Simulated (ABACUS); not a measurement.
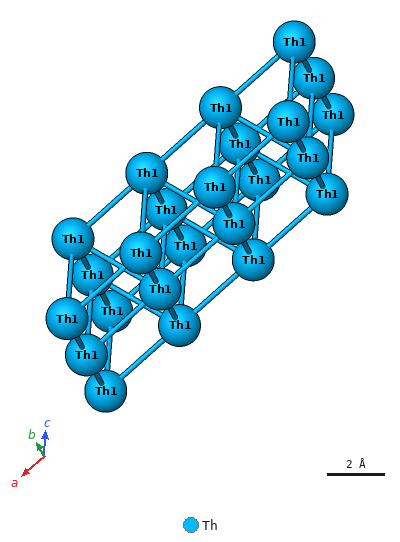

**Figure 1.** The structure (ball-and-stick view of the cell of the calculation, repeated 3 × 2 × 1, seen at an oblique angle; atoms are numbered from 1 in the order of the input). Near neighbours in the crystal (not all of them lie inside the picture): Th has 8 Th at 3.51 to 3.60 Å.

**Tune calculation of Th (part 1 of 2)**

Th (P-1, 1 atom in the cell), computed with Kohn-Sham DFT of a periodic cell, PBE, PseudoDojo NC SR 0.4.1 PBE standard, unnamed-code NC actinides, no spin polarisation (ABACUS 3.10.1).

The structure derives from an entry of the Crystallography Open Database. It belongs to a series of runs on one base structure; here: mixing_ndim: 20.

**The input**
```
INPUT_PARAMETERS
suffix              Th
calculation         scf
basis_type          lcao
pseudo_dir          ./
orbital_dir         ./
symmetry            1
dft_functional      pbe
ecutwfc             100
pseudo_rcut         10
nspin               1
nbands              15
ks_solver           genelpa
smearing_method     gauss
smearing_sigma      0.00734986
scf_thr             1e-07
scf_nmax            60
mixing_type         broyden
mixing_beta         0.7
cal_force           1
cal_stress          1
out_mul             1
mixing_ndim         20
```

**File STRU**
```
ATOMIC_SPECIES
Th 232.0377 Th.upf

NUMERICAL_ORBITAL
Th_confined-atom_8au_3s2p3d2f.orb

LATTICE_CONSTANT
1.8897261246

LATTICE_VECTORS
-2.1273150000 1.9922350000 2.0968680000
2.0658080000 -1.9866250000 2.0297500000
2.1449270000 2.0042370000 -2.0912570000

ATOMIC_POSITIONS
Direct

Th
0.0
1
0.0086600000 0.0014340000 0.0119440000 1 1 1
```

**File KPT**
```
K_POINTS
0
Gamma
7 7 7 0 0 0
```

Run on 4 threads of AMD EPYC (Zen 5), 64 GiB of memory available, shared host.

Launched with:
```bash
OMP_NUM_THREADS=1 mpirun -np 4 abacus > log
```

**Log**
```
ABACUS v3.10.1

               Atomic-orbital Based Ab-initio Computation at UStc

 ------------------------------------------------------------------------------------

 READING GENERAL INFORMATION
                           global_out_dir = OUT.Th/
                           global_in_card = INPUT
                               pseudo_dir = ./
                              orbital_dir = ./
                                    DSIZE = 4
                                    GSIZE = 1

 READING UNITCELL INFORMATION
                                    ntype = 1
                  lattice constant (Bohr) = 1.88973
              lattice constant (Angstrom) = 1

 READING ATOM TYPE 1
                               atom label = Th
                      L=0, number of zeta = 3
                      L=1, number of zeta = 2
                      L=2, number of zeta = 3
                      L=3, number of zeta = 2
             number of atom for this type = 1

                        TOTAL ATOM NUMBER = 1
DIRECT COORDINATES
    atom                   x                   y                   z     mag                  vx                  vy                  vz
taud_Th1            0.0086600000        0.0014340000        0.0119440000  0.0000        0.0000000000        0.0000000000        0.0000000000

                          Volume (Bohr^3) = 234.257
                             Volume (A^3) = 34.7132

 Lattice vectors: (Cartesian coordinate: in unit of a_0)
             -2.12731            +1.99223            +2.09687
             +2.06581            -1.98663            +2.02975
             +2.14493            +2.00424            -2.09126
 Reciprocal vectors: (Cartesian coordinate: in unit of 2 pi/a_0)
          +0.00249021            +0.24987           +0.242027
            +0.241086         -0.00140772           +0.245924
            +0.236493           +0.249174         +0.00318616
 The esolver type has been set to : ksdft_lcao

                PAO radial cut off (Bohr) = 10

 Read in pseudopotential file is Th.upf
                     pseudopotential type = NC
          exchange-correlation functional = PBE
                 nonlocal core correction = 1
                        valence electrons = 22
                                     lmax = 3
                           number of zeta = 6
                     number of projectors = 8
                           L of projector = 0
                           L of projector = 0
                           L of projector = 1
                           L of projector = 1
                           L of projector = 2
                           L of projector = 2
                           L of projector = 3
                           L of projector = 3
     initial pseudo atomic orbital number = 22

 SETUP THE ELECTRONS NUMBER
            electron number of element Th = 22
      total electron number of element Th = 22
            AUTOSET number of electrons:  = 22
                           occupied bands = 11
                                   NLOCAL = 38
                                   NBANDS = 15
                                   NBANDS = 15
                                   NLOCAL = 38

%%%%%%%%%%%%%%%%%%%%%%%%%%%%%%%%%%%%%%%%%%%%%%%%%%%%%%%%%%%%%%%%%%%%%%%%%%%%%%%%%%%%%%%%%%%%%%%%%%%%%%%%%%
 Warning: the number of valence electrons in pseudopotential > 4 for Th: [Rn] 6d2 7s2
 Pseudopotentials with additional electrons can yield (more) accurate outcomes, but may be less efficient.
 If you're confident that your chosen pseudopotential is appropriate, you can safely ignore this warning.
%%%%%%%%%%%%%%%%%%%%%%%%%%%%%%%%%%%%%%%%%%%%%%%%%%%%%%%%%%%%%%%%%%%%%%%%%%%%%%%%%%%%%%%%%%%%%%%%%%%%%%%%%%

 SETUP THE PLANE WAVE BASIS
 energy cutoff for charge/potential (unit:Ry) = 400
            fft grid for charge/potential = [ 45, 45, 45 ]
                        fft grid division = [ 3, 3, 3 ]
        big fft grid for charge/potential = [ 15, 15, 15 ]
                                     nbxx = 900
                                     nrxx = 24300

 SETUP PLANE WAVES FOR CHARGE/POTENTIAL
                    number of plane waves = 31641
                         number of sticks = 1355

 PARALLEL PW FOR CHARGE/POTENTIAL
     PROC   COLUMNS(POT)             PW
        1            339           7910
        2            339           7910
        3            339           7911
        4            338           7910
 --------------- sum -------------------
        4           1355          31641
                            number of |g| = 7168
                                  max |g| = 36.1815
                                  min |g| = 0.118603

----------- Double Check Mixing Parameters Begin ------------
mixing_type: broyden
mixing_beta: 0.7
mixing_gg0: 1
mixing_gg0_min: 0.1
mixing_ndim: 20
----------- Double Check Mixing Parameters End ------------

 LATTICE VECTORS: (CARTESIAN COORDINATE: IN UNIT OF A0)
             -2.12731            +1.99223            +2.09687
             +2.06581            -1.98663            +2.02975
             +2.14493            +2.00424            -2.09126
                       right hand lattice = 1
                                   NORM_A = 3.59045
                                   NORM_B = 3.512
                                   NORM_C = 3.60431
                           ALPHA (DEGREE) = 107.448
                           BETA  (DEGREE) = 112.513
                           GAMMA (DEGREE) = 108.957

 The lattice vectors have been changed (STRU_SIMPLE.cif)

(for optimal symmetric configuration:)
                             BRAVAIS TYPE = 14
                     BRAVAIS LATTICE NAME = 14. Triclinic cell
                                    ibrav = 14
                                    IBRAV = 14
                                  BRAVAIS = TRICLINIC CELL
                       LATTICE CONSTANT A = 3.59045
                                B/A RATIO = 1.60223
                                C/A RATIO = 1.91238
                               COS(ALPHA) = 0.000567837
                                COS(BETA) = 0.533312
                               COS(GAMMA) = 0.810036
Original cell was already a primitive cell.
                        ROTATION MATRICES = 2
              PURE POINT GROUP OPERATIONS = 1
                   SPACE GROUP OPERATIONS = 2
                              POINT GROUP = C_1
                                       C2 = 0
                                       C3 = 0
                                       C4 = 0
                                       C6 = 0
                                       S1 = 0
                                       S3 = 0
                                       S4 = 0
                                       S6 = 0
               POINT GROUP IN SPACE GROUP = S_2

 SETUP K-POINTS
                                    nspin = 1
                   Input type of k points = Monkhorst-Pack(Gamma)
                                   nkstot = 343
                       right hand lattice = 1
(for reciprocal lattice: )
                             BRAVAIS TYPE = 14
                     BRAVAIS LATTICE NAME = 14. Triclinic cell
                                    ibrav = 14
                       right hand lattice = 1
(for k-lattice: )
                             BRAVAIS TYPE = 14
                     BRAVAIS LATTICE NAME = 14. Triclinic cell
                                    ibrav = 14
                       right hand lattice = 1
                        ROTATION MATRICES = 2
                               nkstot_ibz = 172
K-POINTS REDUCTION ACCORDING TO SYMMETRY
     IBZ    DIRECT_X    DIRECT_Y    DIRECT_Z  WEIGHT  ibz2bz
       1  0.00000000  0.00000000  0.00000000  0.0029       0
       2  0.14285714  0.00000000  0.00000000  0.0058       1
       3  0.28571429  0.00000000  0.00000000  0.0058       2
       4  0.42857143  0.00000000  0.00000000  0.0058       3
       5  0.00000000  0.14285714  0.00000000  0.0058       7
       6  0.14285714  0.14285714  0.00000000  0.0058       8
       7  0.28571429  0.14285714  0.00000000  0.0058       9
       8  0.42857143  0.14285714  0.00000000  0.0058      10
       9  0.42857143 -0.14285714  0.00000000  0.0058      11
      10  0.28571429 -0.14285714  0.00000000  0.0058      12
      11 -0.14285714  0.14285714  0.00000000  0.0058      13
      12  0.00000000  0.28571429  0.00000000  0.0058      14
      13  0.14285714  0.28571429  0.00000000  0.0058      15
      14  0.28571429  0.28571429  0.00000000  0.0058      16
      15  0.42857143  0.28571429  0.00000000  0.0058      17
      16  0.42857143 -0.28571429  0.00000000  0.0058      18
      17 -0.28571429  0.28571429  0.00000000  0.0058      19
      18 -0.14285714  0.28571429  0.00000000  0.0058      20
      19  0.00000000  0.42857143  0.00000000  0.0058      21
      20  0.14285714  0.42857143  0.00000000  0.0058      22
      21  0.28571429  0.42857143  0.00000000  0.0058      23
      22  0.42857143  0.42857143  0.00000000  0.0058      24
      23 -0.42857143  0.42857143  0.00000000  0.0058      25
      24 -0.28571429  0.42857143  0.00000000  0.0058      26
      25 -0.14285714  0.42857143  0.00000000  0.0058      27
      26  0.00000000  0.00000000  0.14285714  0.0058      49
      27  0.14285714  0.00000000  0.14285714  0.0058      50
      28  0.28571429  0.00000000  0.14285714  0.0058      51
      29  0.42857143  0.00000000  0.14285714  0.0058      52
      30  0.42857143  0.00000000 -0.14285714  0.0058      53
[... 142 further k points ...]

                               nkstot now = 172
[... K-POINTS DIRECT COORDINATES: 172 rows ...]

           k-point number in this process = 172
       minimum distributed K point number = 172
[... stars of the k points ...]

[... K-POINTS CARTESIAN COORDINATES: 172 rows ...]

[... K-POINTS DIRECT COORDINATES: 172 rows ...]

 SETUP PLANE WAVES FOR WAVE FUNCTIONS
     energy cutoff for wavefunc (unit:Ry) = 100
              fft grid for wave functions = [ 45, 45, 45 ]
                    number of plane waves = 5569
                         number of sticks = 423

 PARALLEL PW FOR WAVE FUNCTIONS
     PROC   COLUMNS(POT)             PW
        1            105           1392
        2            106           1393
        3            106           1392
        4            106           1392
 --------------- sum -------------------
        4            423           5569

 SET NONLOCAL PSEUDOPOTENTIAL PROJECTORS
 max number of nonlocal projetors among all species is 8

 -------------------------------------------
 SELF-CONSISTENT
 -------------------------------------------

 SETUP SEARCHING RADIUS FOR PROGRAM TO SEARCH ADJACENT ATOMS
                  longest orb rcut (Bohr) = 8
   longest nonlocal projector rcut (Bohr) = 2.18
                     search radius (Bohr) = 20.4
              searching radius is (Bohr)) = 20.4
         searching radius unit is (Bohr)) = 1.89
                         PeriodicBoundary = 1
                        Radius(unit:lat0) = 10.8
                                   glayer = [ 5, 5, 5 ]
                             glayer_minus = [ 4, 4, 4 ]

Find the coordinate range of the input atom(unit:lat0).
                                  min_tau = [ -25.3, -23.9, -24.9 ]
                                  max_tau = [ 25.4, 24, 24.9 ]
                                BoxNumber = [ 9, 9, 9 ]

 SETUP EXTENDED REAL SPACE GRID FOR GRID INTEGRATION
                          real space grid = [ 45, 45, 45 ]
                 big cell numbers in grid = [ 15, 15, 15 ]
             meshcell numbers in big cell = [ 3, 3, 3 ]
                        extended fft grid = [ 23, 22, 22 ]
                dimension of extened grid = [ 62, 60, 60 ]
                            UnitCellTotal = 125
              Atom number in sub-FFT-grid = 1
    Local orbitals number in sub-FFT-grid = 38
                                ParaV.nnr = 23465
                                 init_chg = atomic

 LCAO ALGORITHM --------------- ION=   1  ELEC=   1--------------------------------

 Density error is 0.0205712762483
----------------------------------------------------------
     Energy           Rydberg                 eV
----------------------------------------------------------
 E_KohnSham     -346.9153900830      -4720.0260290220
 E_Harris       -348.6086497599      -4743.0640088207
 E_Fermi        1.2835514120         17.4636128797
----------------------------------------------------------

 LCAO ALGORITHM --------------- ION=   1  ELEC=   2--------------------------------

 Density error is 0.00464520744298
----------------------------------------------------------
     Energy           Rydberg                 eV
----------------------------------------------------------
 E_KohnSham     -346.9182861511      -4720.0654320497
 E_Harris       -346.8358098024      -4718.9432837573
 E_Fermi        1.2716607734         17.3018324415
----------------------------------------------------------

 LCAO ALGORITHM --------------- ION=   1  ELEC=   3--------------------------------

 Density error is 0.00167117953779
----------------------------------------------------------
     Energy           Rydberg                 eV
```

The ABACUS run behind this took 5.2 s of wall time on 4 MPI ranks of AMD EPYC 9R45 (Zen 5). The machine was shared with other jobs.
